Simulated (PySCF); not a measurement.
**C₃H₃F₃: NMR shifts at several levels of theory**

Aim: compute the NMR shifts of C₃H₃F₃ (`C=CC(F)(F)F`) at several levels, and see how far they spread and what each costs.

The runs use PySCF 2.14.0, with density-fitted response routines of our own; the level of theory stands in each step. All values are computed, except where a source is named. Atoms are numbered from 0 throughout.

**Experimental background.**

From Pretsch, Buehlmann, Badertscher, Structure Determination of Organic Compounds, 4th ed. (2009), for a solution: 1H shift of H8 against TMS 5.9 ppm; 1H shift of H6 against TMS 5.56 ppm; 1H shift of H7 against TMS 5.85 ppm.

G. Saielli, R. Bini, A. Bagno, Computational 19F NMR. 2. Organic compounds, RSC Adv. 2014, ESI (exp. from Berger-Braun-Kalinowski 1994 and Everett 1995) reports: 19F shift of F3, F4, F5 against CFCl3 (phase not stated) -66.9 ppm.

How close the calculation comes is told below.

### Step 1. The starting structure

9 atoms, charge 0, multiplicity 1; geometry from: MMFF94s.

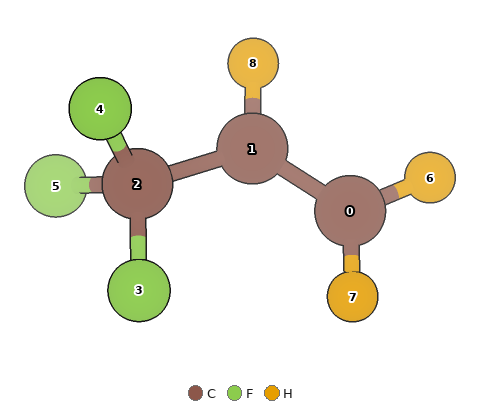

As it starts; carbon brown, fluorine green, hydrogen amber, atoms numbered.

### Step 2. Optimising the geometry at PBE0-D3(BJ)/def2-SVP

What the job is given:

```
{"job": {"xc": "PBE0", "basis": "def2-SVP", "d3": "d3bj", "grid": 1, "kind": "geom"}, "charge": 0, "multiplicity": 1}
C     -1.267919     0.290228    -0.566269
C     -0.201658     0.494024     0.222299
C      0.963650    -0.423488     0.390497
F      0.860955    -1.549066    -0.358214
F      2.121598     0.186430     0.038400
F      1.097367    -0.813178     1.681652
H     -2.069643     1.020369    -0.621827
H     -1.361891    -0.608050    -1.171273
H     -0.142458     1.402731     0.811975
```

The log of the run:

```text
step   0  E = -414.90625922  max force = 0.017978
step   1  E = -414.90758282  max force = 0.005500
step   2  E = -414.90786094  max force = 0.001821
step   3  E = -414.90793396  max force = 0.001991
step   4  E = -414.90794405  max force = 0.000895
step   5  E = -414.90796941  max force = 0.000406
step   6  E = -414.90799425  max force = 0.000272
step   7  E = -414.90801951  max force = 0.000318
step   8  E = -414.90804316  max force = 0.000438
step   9  E = -414.90804933  max force = 0.000219
optimisation converged
```

It took 28 s on 1 thread, shared host.

Step by step:

| step | energy from step 0 (eV) | largest force component (eV/Å) |
| --- | --- | --- |
| 0 | 0.0000 | 0.9245 |
| 1 | -0.0360 | 0.2828 |
| 2 | -0.0436 | 0.0936 |
| 3 | -0.0456 | 0.1024 |
| 4 | -0.0458 | 0.0460 |
| 5 | -0.0465 | 0.0209 |
| 6 | -0.0472 | 0.0140 |
| 7 | -0.0479 | 0.0164 |
| 8 | -0.0485 | 0.0225 |
| 9 | -0.0487 | 0.0113 |

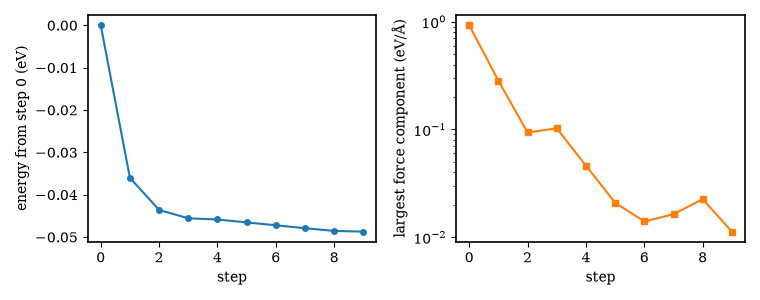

Energy and largest force along the relaxation.

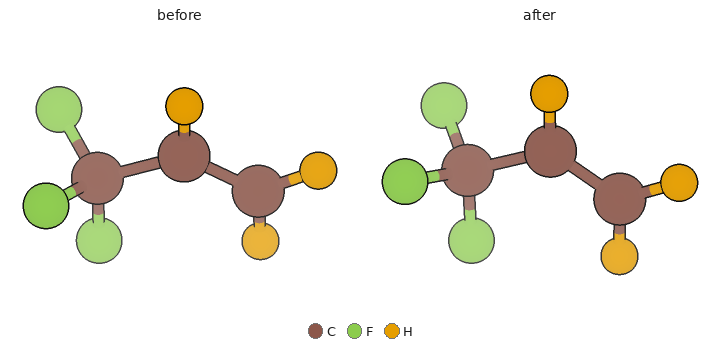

The geometry before (left) and after (right).

Distances of close pairs at the start and the end, largest changes first:

| bond | before (Å) | after (Å) | change (Å) |
| --- | --- | --- | --- |
| C2–F3 | 1.356 | 1.333 | -0.022 |
| C2–F4 | 1.355 | 1.338 | -0.017 |
| C2–F5 | 1.355 | 1.338 | -0.017 |
| C0–C1 | 1.342 | 1.329 | -0.013 |
| C1–H8 | 1.085 | 1.094 | +0.009 |
| C0–H6 | 1.086 | 1.092 | +0.007 |
| C0–H7 | 1.087 | 1.093 | +0.006 |
| C1–C2 | 1.493 | 1.495 | +0.002 |

The next job starts from the end point, and lists it.

| at the end point | value |
| --- | --- |
| point group (found at 0.08 Å tolerance) | Cs |
| rotational constants (GHz, main isotopes) | 5.477, 2.957, 2.883 |
| dipole moment (D) | 2.23 |

### Step 3. Shielding tensors: WP04/pcSseg-2

What the job is given:

```
{"job": {"kind": "nmr", "xc": "WP04", "basis": "pcSseg-2", "pop": false}, "charge": 0, "multiplicity": 1}
C     -1.082298     0.457455    -0.734785
C     -0.207664     0.505497     0.264796
C      0.838574    -0.537920     0.490321
F      0.793263    -1.512922    -0.418243
F      2.064989    -0.003941     0.449459
F      0.698688    -1.100113     1.696897
H     -1.834347     1.239071    -0.863817
H     -1.074087    -0.365146    -1.454389
H     -0.197123     1.318014     0.997003
```

Level: GIAO WP04/pcSseg-2 NMR shielding, non-relativistic, gas phase.

The log of the run:

```text
coarse grid: 8376 points
cycle   1  E = -423.4257424510  dE =  8.861e-01  |g| = 1.341e+00  |ddm| = 2.015e+00
cycle   2  E = -423.0156443034  dE =  4.101e-01  |g| = 2.153e+00  |ddm| = 1.323e+00
cycle   3  E = -423.6772343413  dE = -6.616e-01  |g| = 1.776e-01  |ddm| = 8.713e-01
cycle   4  E = -423.6822214708  dE = -4.987e-03  |g| = 1.027e-01  |ddm| = 1.877e-01
cycle   5  E = -423.6845454664  dE = -2.324e-03  |g| = 3.872e-02  |ddm| = 7.849e-02
cycle   6  E = -423.6849125197  dE = -3.671e-04  |g| = 4.928e-03  |ddm| = 2.385e-02
cycle   7  E = -423.6849173546  dE = -4.835e-06  |g| = 1.810e-03  |ddm| = 3.698e-03
final grid: 84552 points
cycle   8  E = -423.6787208174  dE = -1.323e-04  |g| = 7.984e-03  |ddm| = 4.285e-02
cycle   9  E = -423.6787096313  dE =  1.119e-05  |g| = 1.152e-02  |ddm| = 9.757e-03
cycle  10  E = -423.6787327030  dE = -2.307e-05  |g| = 9.891e-04  |ddm| = 5.459e-03
cycle  11  E = -423.6787328379  dE = -1.349e-07  |g| = 4.283e-04  |ddm| = 7.789e-04
cycle  12  E = -423.6787328721  dE = -3.426e-08  |g| = 1.151e-04  |ddm| = 2.752e-04
cycle  13  E = -423.6787328739  dE = -1.787e-09  |g| = 4.807e-05  |ddm| = 7.353e-05
cycle  14  E = -423.6787328744  dE = -4.954e-10  |g| = 1.241e-05  |ddm| = 3.115e-05
converged SCF energy = -423.6787328744

GIAO shielding tensors (ppm)
atom      isotropic    diamagn.    paramagn.     s11        s22        s33       span
  0 C       39.272     253.674    -214.403    -82.998     40.650    160.163    243.161
  1 C       34.685     256.033    -221.348    -83.193     56.448    130.800    213.993
  2 C       35.111     240.097    -204.986     30.673     34.840     39.820      9.146
  3 F      269.345     474.021    -204.676    178.683    280.433    348.919    170.236
  4 F      248.888     471.735    -222.847    161.258    242.235    343.171    181.913
  5 F      248.734     471.581    -222.846    161.124    241.944    343.135    182.010
  6 H       25.974      29.780      -3.806     23.688     25.401     28.834      5.146
  7 H       25.628      31.359      -5.731     22.210     24.555     30.120      7.910
  8 H       25.717      30.878      -5.161     24.429     24.440     28.283      3.854
```

Run time: 28 s. Hardware: 1 thread, shared host.

Shifts follow as δ = σ(reference) − σ, with reference shieldings (ppm) from runs at the same level and on the same kind of geometry: 1H TMS 31.61, 13C TMS 172.1, 19F CFCl3 177.3. The references are single molecules in the gas phase, so shifts against H2O, NH3, PH3, H3PO4 or CFCl3 are not on the usual liquid scales and can be off by tens of ppm. Atoms listed in one row are averaged.

| atoms | environment | σ (ppm) | δ (ppm) | measured |
| --- | --- | --- | --- | --- |
| C1 | alkene CH | 34.7 | 137.4 | – |
| C2 | CF3 carbon | 35.1 | 137.0 | – |
| C0 | terminal =CH2 carbon | 39.3 | 132.8 | – |
| H7 | hydrogen on a terminal =CH2 carbon | 25.63 | 5.98 | 5.85 [a] |
| H8 | hydrogen on an alkene CH | 25.72 | 5.89 | 5.90 [a] |
| H6 | hydrogen on a terminal =CH2 carbon | 25.97 | 5.64 | 5.56 [a] |
| F3, F4, F5 | fluorine of a CF3 group | 255.7 | -78.3 | -66.9 [b] |

Sources of the measured values: [a] solution, not stated per compound (mostly CDCl3 or CCl4); Pretsch, Buehlmann, Badertscher, Structure Determination of Organic Compounds, 4th ed. (2009), against TMS; [b] G. Saielli, R. Bini, A. Bagno, Computational 19F NMR. 2. Organic compounds, RSC Adv. 2014, ESI (exp. from Berger-Braun-Kalinowski 1994 and Everett 1995), against CFCl3.

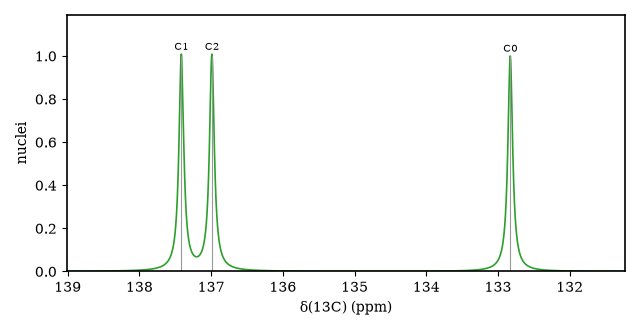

13C lines at the computed shifts, without couplings. Lines are broadened to a width of 0.08 ppm (Lorentzian).

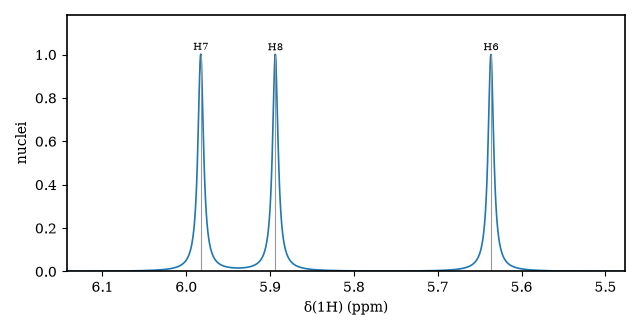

1H lines at the computed shifts, without couplings. Lines are broadened to a width of 0.01 ppm (Lorentzian).

### Step 4. NMR shieldings: B97-2/pcSseg-2

Same as in step 3 but for these lines:

```diff
@@ -1,2 +1,2 @@
-{"job": {"kind": "nmr", "xc": "WP04", "basis": "pcSseg-2", "pop": false}, "charge": 0, "multiplicity": 1}
+{"job": {"kind": "nmr", "xc": "B97-2", "basis": "pcSseg-2", "pop": false}, "charge": 0, "multiplicity": 1}
 C     -1.082298     0.457455    -0.734785
```

Level: GIAO B97-2/pcSseg-2 NMR shielding, non-relativistic, gas phase.

The log of the run:

```text
coarse grid: 8376 points
cycle   1  E = -415.5508262179  dE =  8.798e-01  |g| = 9.378e-01  |ddm| = 2.035e+00
cycle   2  E = -415.3945554111  dE =  1.563e-01  |g| = 1.409e+00  |ddm| = 8.951e-01
cycle   3  E = -415.6874170160  dE = -2.929e-01  |g| = 9.369e-02  |ddm| = 5.532e-01
cycle   4  E = -415.6887860172  dE = -1.369e-03  |g| = 5.726e-02  |ddm| = 1.020e-01
cycle   5  E = -415.6895565626  dE = -7.705e-04  |g| = 1.504e-02  |ddm| = 4.136e-02
cycle   6  E = -415.6896108206  dE = -5.426e-05  |g| = 2.207e-03  |ddm| = 9.609e-03
cycle   7  E = -415.6896118026  dE = -9.820e-07  |g| = 6.526e-04  |ddm| = 1.555e-03
final grid: 84552 points
cycle   8  E = -415.6800199565  dE = -9.141e-05  |g| = 9.089e-03  |ddm| = 4.151e-02
cycle   9  E = -415.6800120925  dE =  7.864e-06  |g| = 1.172e-02  |ddm| = 7.711e-03
cycle  10  E = -415.6800300974  dE = -1.800e-05  |g| = 9.227e-04  |ddm| = 4.402e-03
cycle  11  E = -415.6800302519  dE = -1.545e-07  |g| = 3.068e-04  |ddm| = 7.936e-04
cycle  12  E = -415.6800302680  dE = -1.613e-08  |g| = 1.670e-04  |ddm| = 2.826e-04
cycle  13  E = -415.6800302750  dE = -6.990e-09  |g| = 1.146e-05  |ddm| = 9.884e-05
cycle  14  E = -415.6800302750  dE = -2.012e-11  |g| = 4.638e-06  |ddm| = 8.929e-06
converged SCF energy = -415.6800302750

GIAO shielding tensors (ppm)
atom      isotropic    diamagn.    paramagn.     s11        s22        s33       span
  0 C       53.100     253.610    -200.510    -66.725     54.544    171.480    238.205
  1 C       46.351     257.929    -211.578    -70.663     66.677    143.038    213.701
  2 C       52.681     239.485    -186.804     46.449     52.737     58.858     12.409
  3 F      273.383     471.520    -198.137    186.947    291.440    341.761    154.814
  4 F      251.788     468.784    -216.996    169.029    250.189    336.145    167.117
  5 F      251.617     468.618    -217.001    168.891    249.864    336.096    167.205
  6 H       25.563      29.692      -4.130     23.176     24.970     28.543      5.367
  7 H       25.197      31.236      -6.039     21.752     24.181     29.659      7.907
  8 H       25.216      31.107      -5.891     23.885     24.028     27.735      3.850
```

It took 27 s on 1 thread, shared host.

Key values: δ C1 137.1, C2 130.8, C0 130.4, F3 -81.5, H7 6.16, H8 6.14 ppm (means over like atoms).

### Step 5. Shielding tensors: BHandHLYP/pcSseg-2

Same as in step 4 but for these lines:

```diff
@@ -1,2 +1,2 @@
-{"job": {"kind": "nmr", "xc": "B97-2", "basis": "pcSseg-2", "pop": false}, "charge": 0, "multiplicity": 1}
+{"job": {"kind": "nmr", "xc": "BHandHLYP", "basis": "pcSseg-2", "pop": false}, "charge": 0, "multiplicity": 1}
 C     -1.082298     0.457455    -0.734785
```

Method: GIAO BHandHLYP/pcSseg-2 NMR shielding, non-relativistic, gas phase.

The log of the run:

```text
coarse grid: 8376 points
cycle   1  E = -415.4917838638  dE =  9.853e-01  |g| = 9.204e-01  |ddm| = 2.006e+00
cycle   2  E = -415.4745917205  dE =  1.719e-02  |g| = 1.045e+00  |ddm| = 7.634e-01
cycle   3  E = -415.6335045918  dE = -1.589e-01  |g| = 5.886e-02  |ddm| = 4.003e-01
cycle   4  E = -415.6339848482  dE = -4.803e-04  |g| = 3.730e-02  |ddm| = 5.710e-02
cycle   5  E = -415.6342971263  dE = -3.123e-04  |g| = 7.690e-03  |ddm| = 2.818e-02
cycle   6  E = -415.6343096844  dE = -1.256e-05  |g| = 1.937e-03  |ddm| = 5.536e-03
cycle   7  E = -415.6343105150  dE = -8.306e-07  |g| = 3.891e-04  |ddm| = 1.394e-03
final grid: 84552 points
cycle   8  E = -415.6313405403  dE = -3.155e-05  |g| = 2.878e-03  |ddm| = 2.043e-02
cycle   9  E = -415.6313407804  dE = -2.401e-07  |g| = 2.739e-03  |ddm| = 2.672e-03
cycle  10  E = -415.6313419684  dE = -1.188e-06  |g| = 2.351e-04  |ddm| = 1.228e-03
cycle  11  E = -415.6313419740  dE = -5.616e-09  |g| = 1.289e-04  |ddm| = 1.787e-04
cycle  12  E = -415.6313419774  dE = -3.462e-09  |g| = 1.755e-05  |ddm| = 7.621e-05
cycle  13  E = -415.6313419775  dE = -6.548e-11  |g| = 7.956e-06  |ddm| = 1.614e-05
converged SCF energy = -415.6313419775

GIAO shielding tensors (ppm)
atom      isotropic    diamagn.    paramagn.     s11        s22        s33       span
  0 C       49.432     251.791    -202.359    -80.278     55.546    173.028    253.306
  1 C       44.392     255.771    -211.379    -81.390     70.063    144.503    225.894
  2 C       57.483     237.533    -180.050     54.694     56.383     61.372      6.678
  3 F      284.257     471.043    -186.786    194.821    303.760    354.191    159.370
  4 F      262.972     468.632    -205.660    177.059    261.350    350.508    173.448
  5 F      262.806     468.479    -205.673    176.920    261.033    350.466    173.546
  6 H       25.555      29.778      -4.223     23.063     24.808     28.794      5.732
  7 H       25.191      30.975      -5.784     21.658     23.988     29.929      8.271
  8 H       25.329      30.807      -5.478     23.887     24.096     28.003      4.116
```

Wall time 26 s (1 thread, shared host).

Key values: δ C1 139.9, C0 134.8, C2 126.8, F3 -68.0, H7 6.26, H8 6.12 ppm (means over like atoms).

(Part 1 of 2 ends here.)
